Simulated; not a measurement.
# C₃H₆AlF: a spread of methods and bases

Aim: run C₃H₆AlF under a spread of inputs, and see what each costs and gives.

Method: the settings change from run to run; program: unnamed code, Gaussian basis.

## (1) The relaxed structure

The geometry comes from an earlier relaxation with PBE0-D4 in a triple-zeta def2 set; it is a stationary point, not always the lowest conformer.

SMILES `F[C@H]1C[C@@H]1[AlH2]`, 11 atoms, charge 0, spin multiplicity 1.

Atoms are counted from 1 here; the program's logs count them from 0.

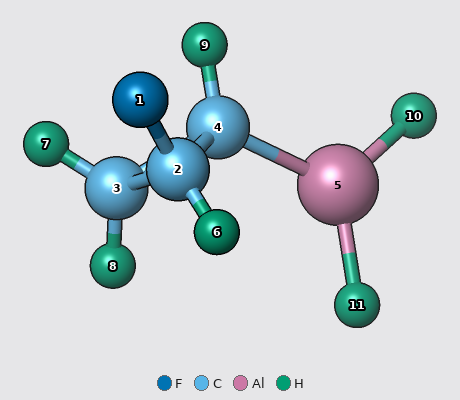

The structure; colours as in the key; atoms are numbered from 1 in the order of the file.

Coordinates:

```xyz
11
charge 0, multiplicity 1
F    -0.98299    0.60234    2.13922
C    -0.05030    0.25884    1.20176
C    -0.11796   -1.09772    0.64548
C    -0.52674    0.11213   -0.21351
Al    0.54767    0.68229   -1.71439
H     0.90548    0.72151    1.42489
H    -0.92329   -1.72504    1.00743
H     0.80555   -1.62131    0.42489
H    -1.60682    0.21574   -0.28037
H    -0.11072    1.23581   -3.04715
H     2.12561    0.55842   -1.56753
```

## (2) PBE0-DH/def2-TZVPD

Set apart from the defaults: charge -1, multiplicity 2, atoms shaken by 0.08 Å, finite nuclei, the search for lower states set to light.

Contents of in.yaml:

```yaml
crystal:
  periodic: [false, false, false]
  atoms:
    - {symbol: F, position_ang: [-0.959748, 0.671819, 2.149635]}
    - {symbol: C, position_ang: [-0.141477, 0.302618, 1.335914]}
    - {symbol: C, position_ang: [-0.055041, -1.047881, 0.801507]}
    - {symbol: C, position_ang: [-0.422250, 0.206359, -0.048038]}
    - {symbol: Al, position_ang: [0.568268, 0.610315, -1.637123]}
    - {symbol: H, position_ang: [0.946571, 0.814322, 1.499585]}
    - {symbol: H, position_ang: [-0.938191, -1.768393, 0.988582]}
    - {symbol: H, position_ang: [0.709083, -1.498264, 0.418860]}
    - {symbol: H, position_ang: [-1.635619, 0.295539, -0.276752]}
    - {symbol: H, position_ang: [-0.075509, 1.251919, -3.043622]}
    - {symbol: H, position_ang: [2.028257, 0.597802, -1.714405]}
basis:
  gaussian: {orbitals: def2-TZVPD, nuclear_model: gaussian}
total_charge: -1
magnetization: {spin_polarized: true, initial_magnetization: 1}
hamiltonian: {xc: {name: PBE0-DH}}
scf: {lower_state_search: light}
output: {forces: true}
```

On the command line:

```
dft run in.yaml --threads 4 --pin off --events-out ev --progress --plain --max-ram 10444MiB
```

Standard output (excerpt; [...] marks lines left out):

```text
Functional definition: PBE0-DH
  name "PBE0-DH"
  cite "Brémond & Adamo, J. Chem. Phys. 135, 024106 (2011) doi:10.1063/1.3604569"
  cite "Perdew, Burke & Ernzerhof, Phys. Rev. Lett. 77, 3865 (1996) doi:10.1103/PhysRevLett.77.3865"
[...]
1685 factors; integrals over basis functions are off by at most 9.5e-4 eV
[...]
mean field -12508.04210220 eV, -459.6620690003 hartree, gradient 6.8e-6 eV, S^2 0.755862; 2 other end points of the search recorded, 0 dependent functions left out
9 core orbitals not correlated: weight in the atoms' cores, before any rotation towards them, 1.000 or more for the frozen orbitals, at most 0.000 for the correlated occupied ones
reference -12508.04213592 eV, -459.6620702397 hartree; 15, 14 occupied and 224, 225 virtual orbitals, 1685 factors
second order -27.59857427 eV of doubles, -0.00000000 eV of singles
[...]
Total energy: -12511.49195771 eV, -459.7888488519 hartree
Atom 0 at    -0.959748     0.671819     2.149635 Å, force    -5.958264     2.091260     6.023139 eV/Å
Atom 1 at    -0.141477     0.302618     1.335914 Å, force     9.783759     0.268614    -3.741650 eV/Å
Atom 2 at    -0.055041    -1.047881     0.801507 Å, force    -7.071192     0.354259     1.237747 eV/Å
Atom 3 at    -0.422250     0.206359    -0.048038 Å, force    -4.585848    -0.241454    -2.073922 eV/Å
Atom 4 at     0.568268     0.610315    -1.637123 Å, force    -1.753180     0.283096    -1.747747 eV/Å
Atom 5 at     0.946571     0.814322     1.499585 Å, force    -2.304076    -1.093688     0.094032 eV/Å
Atom 6 at    -0.938191    -1.768393     0.988582 Å, force     1.455268     1.358103    -0.116529 eV/Å
Atom 7 at     0.709083    -1.498264     0.418860 Å, force     4.992838    -2.527448    -1.409524 eV/Å
Atom 8 at    -1.635619     0.295539    -0.276752 Å, force     3.101618    -0.368907     0.757819 eV/Å
Atom 9 at    -0.075509     1.251919    -3.043622 Å, force    -0.101463    -0.104894     0.702128 eV/Å
Atom 10 at     2.028257     0.597802    -1.714405 Å, force     2.440539    -0.018940     0.274507 eV/Å
Dipole moment:    -0.542180    -0.213383     1.613069 e Å
```

It took 20 s on 4 threads, shared host; peak memory 1.3 GiB.

Largest force 10.478 eV/Å, ⟨S²⟩ 0.756.

## (3) revPBE0/cc-pVTZ-DK

Options: unrestricted orbitals, finite nuclei, D3(BJ) with three-body dispersion, high accuracy.

Contents of in.yaml:

```yaml
crystal:
  periodic: [false, false, false]
  atoms:
    - {symbol: F, position_ang: [-0.982991, 0.602340, 2.139218]}
    - {symbol: C, position_ang: [-0.050296, 0.258840, 1.201763]}
    - {symbol: C, position_ang: [-0.117960, -1.097722, 0.645476]}
    - {symbol: C, position_ang: [-0.526736, 0.112127, -0.213512]}
    - {symbol: Al, position_ang: [0.547672, 0.682287, -1.714392]}
    - {symbol: H, position_ang: [0.905483, 0.721510, 1.424886]}
    - {symbol: H, position_ang: [-0.923292, -1.725035, 1.007429]}
    - {symbol: H, position_ang: [0.805548, -1.621310, 0.424893]}
    - {symbol: H, position_ang: [-1.606823, 0.215736, -0.280374]}
    - {symbol: H, position_ang: [-0.110716, 1.235812, -3.047151]}
    - {symbol: H, position_ang: [2.125610, 0.558416, -1.567535]}
basis:
  gaussian: {orbitals: cc-pVTZ-DK, nuclear_model: gaussian}
magnetization: {spin_polarized: true, initial_magnetization: 0}
hamiltonian: {xc: {name: revPBE0}, dispersion: d3bjatm}
accuracy: high
output: {forces: true}
```

Launched as before.

Standard output (excerpt; [...] marks lines left out):

```text
Functional definition: revPBE0
  name "revPBE0"
  cite "Zhang & Yang, Phys. Rev. Lett. 80, 890 (1998) doi:10.1103/PhysRevLett.80.890"
  cite "Adamo & Barone, J. Chem. Phys. 110, 6158 (1999) doi:10.1063/1.478522"
  cite "Perdew, Burke & Ernzerhof, Phys. Rev. Lett. 77, 3865 (1996) doi:10.1103/PhysRevLett.77.3865"
[...]
4242 factors; integrals over basis functions are off by at most 4.3e-9 eV
[...]
mean field -12535.03431561 eV, -460.6540145471 hartree, gradient 3.6e-8 eV, S^2 0.000000; 0 other end points of the search recorded, 0 dependent functions left out
[...]
reference -12535.03431959 eV, -460.6540146935 hartree; 23, 23 occupied and 215, 215 virtual orbitals, 4242 factors
Total energy: -12535.48131097 eV, -460.6704413237 hartree
Relativity: scalar
Atom 0 at    -0.982991     0.602340     2.139218 Å, force    -0.078284     0.039318     0.097025 eV/Å
Atom 1 at    -0.050296     0.258840     1.201763 Å, force     0.108776     0.099381     0.087397 eV/Å
Atom 2 at    -0.117960    -1.097722     0.645476 Å, force     0.021732    -0.203940     0.008210 eV/Å
Atom 3 at    -0.526736     0.112127    -0.213512 Å, force    -0.130515     0.032259    -0.080126 eV/Å
Atom 4 at     0.547672     0.682287    -1.714392 Å, force     0.033485     0.011285    -0.039261 eV/Å
Atom 5 at     0.905483     0.721510     1.424886 Å, force    -0.018473    -0.015689    -0.018900 eV/Å
Atom 6 at    -0.923292    -1.725035     1.007429 Å, force     0.020866     0.015640    -0.009338 eV/Å
Atom 7 at     0.805548    -1.621310     0.424893 Å, force    -0.019650     0.012264    -0.004357 eV/Å
Atom 8 at    -1.606823     0.215736    -0.280374 Å, force     0.030030    -0.008979     0.006962 eV/Å
Atom 9 at    -0.110716     1.235812    -3.047151 Å, force    -0.019890     0.020442    -0.048887 eV/Å
Atom 10 at     2.125610     0.558416    -1.567535 Å, force     0.051922    -0.001980     0.001273 eV/Å
Dipole moment:     0.099949    -0.140085    -0.137890 e Å
```

Wall time 17 s (4 threads, shared host); peak memory 1.9 GiB.

Largest force 0.205 eV/Å, dipole 1.06 D, ⟨S²⟩ 0.000.

## (4) B3LYP/aug-pcseg-2

Options: atoms shaken by 0.03 Å, D3(BJ) dispersion, relativity set to none, the search for lower states set to off.

Contents of in.yaml:

```yaml
crystal:
  periodic: [false, false, false]
  atoms:
    - {symbol: F, position_ang: [-1.061542, 0.612880, 2.160996]}
    - {symbol: C, position_ang: [-0.065138, 0.270071, 1.189289]}
    - {symbol: C, position_ang: [-0.125530, -1.071557, 0.680901]}
    - {symbol: C, position_ang: [-0.595270, 0.085269, -0.189536]}
    - {symbol: Al, position_ang: [0.548642, 0.663425, -1.722083]}
    - {symbol: H, position_ang: [0.904774, 0.778985, 1.404895]}
    - {symbol: H, position_ang: [-0.932080, -1.730598, 0.999908]}
    - {symbol: H, position_ang: [0.842569, -1.562559, 0.459896]}
    - {symbol: H, position_ang: [-1.606372, 0.226743, -0.296003]}
    - {symbol: H, position_ang: [-0.049889, 1.274394, -3.069477]}
    - {symbol: H, position_ang: [2.068400, 0.581470, -1.547120]}
basis:
  gaussian: {orbitals: aug-pcseg-2}
hamiltonian: {xc: {name: B3LYP}, dispersion: d3bj, pseudopotentials: {relativity: none}}
scf: {lower_state_search: off}
```

Same command.

Standard output (excerpt; [...] marks lines left out):

```text
Functional definition: B3LYP
  name "B3LYP"
  cite "Stephens, Devlin, Chabalowski & Frisch, J. Phys. Chem. 98, 11623 (1994) doi:10.1021/j100096a001"
  cite "Becke, Phys. Rev. A 38, 3098 (1988) doi:10.1103/PhysRevA.38.3098"
  cite "Lee, Yang & Parr, Phys. Rev. B 37, 785 (1988) doi:10.1103/PhysRevB.37.785"
  cite "Vosko, Wilk & Nusair, Can. J. Phys. 58, 1200 (1980) doi:10.1139/p80-159"
[...]
1511 factors; their error is unknown
[...]
mean field -12524.40102406 eV, -460.2632482904 hartree, gradient 4.7e-6 eV, S^2 0.000000; 0 other end points of the search recorded, 0 dependent functions left out
reference -12524.40136504 eV, -460.2632608209 hartree; 23, 23 occupied and 349, 349 virtual orbitals, 1511 factors
Total energy: -12524.76182845 eV, -460.2765076072 hartree
Checks for a lower state left out: stability, starts, cluster_reference, orbital_swaps, neighbouring_geometries, increment
```

Run time: 3 s. Hardware: 4 threads, shared host; peak memory 0.95 GiB.

## (5) r2SCAN0/cc-pVTZ

Set apart from the defaults: multiplicity 3.

Contents of in.yaml:

```yaml
crystal:
  periodic: [false, false, false]
  atoms:
    - {symbol: F, position_ang: [-0.982991, 0.602340, 2.139218]}
    - {symbol: C, position_ang: [-0.050296, 0.258840, 1.201763]}
    - {symbol: C, position_ang: [-0.117960, -1.097722, 0.645476]}
    - {symbol: C, position_ang: [-0.526736, 0.112127, -0.213512]}
    - {symbol: Al, position_ang: [0.547672, 0.682287, -1.714392]}
    - {symbol: H, position_ang: [0.905483, 0.721510, 1.424886]}
    - {symbol: H, position_ang: [-0.923292, -1.725035, 1.007429]}
    - {symbol: H, position_ang: [0.805548, -1.621310, 0.424893]}
    - {symbol: H, position_ang: [-1.606823, 0.215736, -0.280374]}
    - {symbol: H, position_ang: [-0.110716, 1.235812, -3.047151]}
    - {symbol: H, position_ang: [2.125610, 0.558416, -1.567535]}
basis:
  gaussian: {orbitals: cc-pVTZ}
magnetization: {spin_polarized: true, initial_magnetization: 2}
hamiltonian: {xc: {name: r2SCAN0}}
output: {forces: true}
```

The command is unchanged.

Standard output (excerpt; [...] marks lines left out):

```text
Functional definition: r2SCAN0
  name "r2SCAN0"
  cite "Bursch, Neugebauer, Ehlert & Grimme, J. Chem. Phys. 156, 134105 (2022) doi:10.1063/5.0086040"
  cite "Furness, Kaplan, Ning, Perdew & Sun, J. Phys. Chem. Lett. 11, 8208 (2020) doi:10.1021/acs.jpclett.0c02405"
  cite "Furness, Kaplan, Ning, Perdew & Sun, J. Phys. Chem. Lett. 11, 9248 (2020) doi:10.1021/acs.jpclett.0c03077"
  parent r2scan
[...]
1310 factors; their error is unknown
[...]
mean field -12514.23536883 eV, -459.8896673510 hartree, gradient 1.0e-5 eV, S^2 2.016297; 5 other end points of the search recorded, 0 dependent functions left out
[...]
reference -12514.23538329 eV, -459.8896678827 hartree; 24, 22 occupied and 214, 216 virtual orbitals, 1310 factors
Total energy: -12514.23538329 eV, -459.8896678827 hartree
Atom 0 at    -0.982991     0.602340     2.139218 Å, force     0.591637    -0.367187    -0.728457 eV/Å
Atom 1 at    -0.050296     0.258840     1.201763 Å, force     0.097783     2.424225     0.264431 eV/Å
Atom 2 at    -0.117960    -1.097722     0.645476 Å, force    -0.505944    -0.951889    -1.455029 eV/Å
Atom 3 at    -0.526736     0.112127    -0.213512 Å, force    -1.893825    -1.541305     3.184622 eV/Å
Atom 4 at     0.547672     0.682287    -1.714392 Å, force     2.310405     0.417835    -1.080595 eV/Å
Atom 5 at     0.905483     0.721510     1.424886 Å, force    -0.021436    -0.306006    -0.004513 eV/Å
Atom 6 at    -0.923292    -1.725035     1.007429 Å, force     0.040035    -0.043147    -0.291563 eV/Å
Atom 7 at     0.805548    -1.621310     0.424893 Å, force     0.120853     0.272019     0.369920 eV/Å
Atom 8 at    -1.606823     0.215736    -0.280374 Å, force     0.202811     0.105524    -0.333573 eV/Å
Atom 9 at    -0.110716     1.235812    -3.047151 Å, force    -0.787974     0.079834    -0.127065 eV/Å
Atom 10 at     2.125610     0.558416    -1.567535 Å, force    -0.154346    -0.089902     0.201821 eV/Å
Dipole moment:    -0.319961    -0.429544     0.586856 e Å
```

Wall time 22 s (4 threads, shared host); peak memory 1.1 GiB.

Largest force 4.013 eV/Å, dipole 3.82 D, ⟨S²⟩ 2.016.

## (6) r2SCAN/6-31++G**

Options: unrestricted orbitals, D4 dispersion, relativity set to none, the search for lower states set to light.

in.yaml: that of step 5 with these lines changed.

```diff
@@ -15,5 +15,6 @@
 basis:
-  gaussian: {orbitals: cc-pVTZ}
-magnetization: {spin_polarized: true, initial_magnetization: 2}
-hamiltonian: {xc: {name: r2SCAN0}}
+  gaussian: {orbitals: "6-31++G**"}
+magnetization: {spin_polarized: true, initial_magnetization: 0}
+hamiltonian: {xc: {name: r2SCAN}, dispersion: d4, pseudopotentials: {relativity: none}}
+scf: {lower_state_search: light}
 output: {forces: true}
```

Launched as before.

Standard output (excerpt; [...] marks lines left out):

```text
Functional definition: r2SCAN
  name "r2SCAN"
  cite "Furness, Kaplan, Ning, Perdew & Sun, J. Phys. Chem. Lett. 11, 8208 (2020) doi:10.1021/acs.jpclett.0c02405"
  cite "Furness, Kaplan, Ning, Perdew & Sun, J. Phys. Chem. Lett. 11, 9248 (2020) doi:10.1021/acs.jpclett.0c03077"
  parent r2scan
[...]
1329 factors; their error is unknown
[...]
mean field -12517.10700928 eV, -459.9951981912 hartree, gradient 2.5e-5 eV, S^2 0.000000; 0 other end points of the search recorded, 0 dependent functions left out
[...]
reference -12517.10706034 eV, -459.9952000675 hartree; 23, 23 occupied and 112, 112 virtual orbitals, 1329 factors
Total energy: -12517.15625934 eV, -459.9970080976 hartree
Atom 0 at    -0.982991     0.602340     2.139218 Å, force    -0.515303     0.168571     0.503729 eV/Å
Atom 1 at    -0.050296     0.258840     1.201763 Å, force     0.567383     0.023668    -0.222344 eV/Å
Atom 2 at    -0.117960    -1.097722     0.645476 Å, force     0.015426    -0.327837     0.072869 eV/Å
Atom 3 at    -0.526736     0.112127    -0.213512 Å, force    -0.109054     0.160657    -0.292285 eV/Å
Atom 4 at     0.547672     0.682287    -1.714392 Å, force     0.049855     0.037322    -0.106172 eV/Å
Atom 5 at     0.905483     0.721510     1.424886 Å, force     0.090043     0.067626     0.057717 eV/Å
Atom 6 at    -0.923292    -1.725035     1.007429 Å, force    -0.094703    -0.080883     0.042648 eV/Å
Atom 7 at     0.805548    -1.621310     0.424893 Å, force     0.114705    -0.068623    -0.022751 eV/Å
Atom 8 at    -1.606823     0.215736    -0.280374 Å, force    -0.140728     0.010748    -0.007928 eV/Å
Atom 9 at    -0.110716     1.235812    -3.047151 Å, force    -0.018549     0.016233    -0.037730 eV/Å
Atom 10 at     2.125610     0.558416    -1.567535 Å, force     0.040925    -0.007481     0.012249 eV/Å
Dipole moment:     0.116863    -0.156051    -0.154570 e Å
```

Run time: 4.7 s. Hardware: 4 threads, shared host.

Largest force 0.740 eV/Å, dipole 1.20 D, ⟨S²⟩ 0.000.

## (7) wB97M-V/def2-TZVPD

This run has coordinates scaled by 1.12, high accuracy, the search for lower states set to off.

Contents of in.yaml:

```yaml
crystal:
  periodic: [false, false, false]
  atoms:
    - {symbol: F, position_ang: [-1.100950, 0.674621, 2.395925]}
    - {symbol: C, position_ang: [-0.056332, 0.289901, 1.345975]}
    - {symbol: C, position_ang: [-0.132115, -1.229449, 0.722933]}
    - {symbol: C, position_ang: [-0.589944, 0.125582, -0.239134]}
    - {symbol: Al, position_ang: [0.613392, 0.764161, -1.920119]}
    - {symbol: H, position_ang: [1.014141, 0.808092, 1.595873]}
    - {symbol: H, position_ang: [-1.034087, -1.932039, 1.128320]}
    - {symbol: H, position_ang: [0.902213, -1.815867, 0.475880]}
    - {symbol: H, position_ang: [-1.799642, 0.241624, -0.314019]}
    - {symbol: H, position_ang: [-0.124002, 1.384109, -3.412809]}
    - {symbol: H, position_ang: [2.380683, 0.625426, -1.755640]}
basis:
  gaussian: {orbitals: def2-TZVPD}
hamiltonian: {xc: {name: wB97M-V}}
accuracy: high
scf: {lower_state_search: off}
output: {forces: true}
```

Launched as before.

Standard output (excerpt; [...] marks lines left out):

```text
Functional definition: wB97M-V
  name "wB97M-V"
  cite "Mardirossian & Head-Gordon, J. Chem. Phys. 144, 214110 (2016) doi:10.1063/1.4952647"
  cite "Becke, J. Chem. Phys. 107, 8554 (1997) doi:10.1063/1.475007"
  cite "Vydrov & Van Voorhis, J. Chem. Phys. 133, 244103 (2010) doi:10.1063/1.3521275"
  # Of w^i u^j: cxij and so on, Table III.
[...]
  gx(w, u) = 1 - cx + cx01*u + cx10*w
  gss(w, u) = css00 + css04*u^4 + css10*w + css20*w^2 + css43*w^4*u^3
  gos(w, u) = cos00 + cos10*w + (cos20 + cos21*u)*w^2 + (cos60 + cos61*u)*w^6
[...]
      + integral(e_c_pw_mod_opposite_spin*gos(b97_w_opposite, b97_u_opposite)) + vv10(b, c)
[...]
4217 factors; integrals over basis functions are off by at most 3.8e-9 eV
716 factors; integrals over basis functions are off by at most 2.4e-9 eV
[...]
Atom 2 at    -0.132115    -1.229449     0.722933 Å, force    -0.461218     1.734991     0.329567 eV/Å
Atom 3 at    -0.589944     0.125582    -0.239134 Å, force    -0.209510    -0.708933     2.401653 eV/Å
Atom 4 at     0.613392     0.764161    -1.920119 Å, force    -0.118016    -0.172857     0.460205 eV/Å
Atom 5 at     1.014141     0.808092     1.595873 Å, force    -3.055438    -1.368827    -0.539672 eV/Å
Atom 6 at    -1.034087    -1.932039     1.128320 Å, force     2.395615     2.004238    -1.105285 eV/Å
Atom 7 at     0.902213    -1.815867     0.475880 Å, force    -2.725020     1.720564     0.685457 eV/Å
Atom 8 at    -1.799642     0.241624    -0.314019 Å, force     3.163254    -0.398390     0.336144 eV/Å
Atom 9 at    -0.124002     1.384109    -3.412809 Å, force     0.783409    -0.706569     1.690918 eV/Å
Atom 10 at     2.380683     0.625426    -1.755640 Å, force    -1.951359     0.144512    -0.164906 eV/Å
Dipole moment:     0.229349    -0.166501    -0.369536 e Å
Checks for a lower state left out: stability, starts, cluster_reference, orbital_swaps, neighbouring_geometries, increment
```

Wall time 38 s (4 threads, shared host); peak memory 2.1 GiB.

Largest force 4.006 eV/Å, dipole 2.24 D.

## (8) CAM-B3LYP/6-31G

Set apart from the defaults: the search for lower states set to off.

Contents of in.yaml:

```yaml
crystal:
  periodic: [false, false, false]
  atoms:
    - {symbol: F, position_ang: [-0.982991, 0.602340, 2.139218]}
    - {symbol: C, position_ang: [-0.050296, 0.258840, 1.201763]}
    - {symbol: C, position_ang: [-0.117960, -1.097722, 0.645476]}
    - {symbol: C, position_ang: [-0.526736, 0.112127, -0.213512]}
    - {symbol: Al, position_ang: [0.547672, 0.682287, -1.714392]}
    - {symbol: H, position_ang: [0.905483, 0.721510, 1.424886]}
    - {symbol: H, position_ang: [-0.923292, -1.725035, 1.007429]}
    - {symbol: H, position_ang: [0.805548, -1.621310, 0.424893]}
    - {symbol: H, position_ang: [-1.606823, 0.215736, -0.280374]}
    - {symbol: H, position_ang: [-0.110716, 1.235812, -3.047151]}
    - {symbol: H, position_ang: [2.125610, 0.558416, -1.567535]}
basis:
  gaussian: {orbitals: 6-31G}
hamiltonian: {xc: {name: CAM-B3LYP}}
scf: {lower_state_search: off}
```

Same command.

Standard output (excerpt; [...] marks lines left out):

```text
Functional definition: CAM-B3LYP
  name "CAM-B3LYP"
  cite "Yanai, Tew & Handy, Chem. Phys. Lett. 393, 51 (2004) doi:10.1016/j.cplett.2004.06.011"
  cite "Iikura, Tsuneda, Yanai & Hirao, J. Chem. Phys. 115, 3540 (2001) doi:10.1063/1.1383587"
  cite "Becke, Phys. Rev. A 38, 3098 (1988) doi:10.1103/PhysRevA.38.3098"
  cite "Lee, Yang & Parr, Phys. Rev. B 37, 785 (1988) doi:10.1103/PhysRevB.37.785"
  cite "Vosko, Wilk & Nusair, Can. J. Phys. 58, 1200 (1980) doi:10.1139/p80-159"
[...]
  # Exact exchange under (alpha + beta erf(omega r))/r, Becke's under what is left of 1/r.
[...]
786 factors; integrals over basis functions are off by at most 1.9e-4 eV
330 factors; integrals over basis functions are off by at most 8.0e-6 eV
[...]
mean field -12515.95474657 eV, -459.9528533176 hartree, gradient 8.7e-6 eV, S^2 0.000000; 0 other end points of the search recorded, 0 dependent functions left out
reference -12515.95486566 eV, -459.9528576942 hartree; 23, 23 occupied and 38, 38 virtual orbitals, 786 factors
Total energy: -12515.95486566 eV, -459.9528576942 hartree
Checks for a lower state left out: stability, starts, cluster_reference, orbital_swaps, neighbouring_geometries, increment
```

Run time: 0.65 s. Hardware: 4 threads, shared host.

(Part 1 of 2 ends here.)
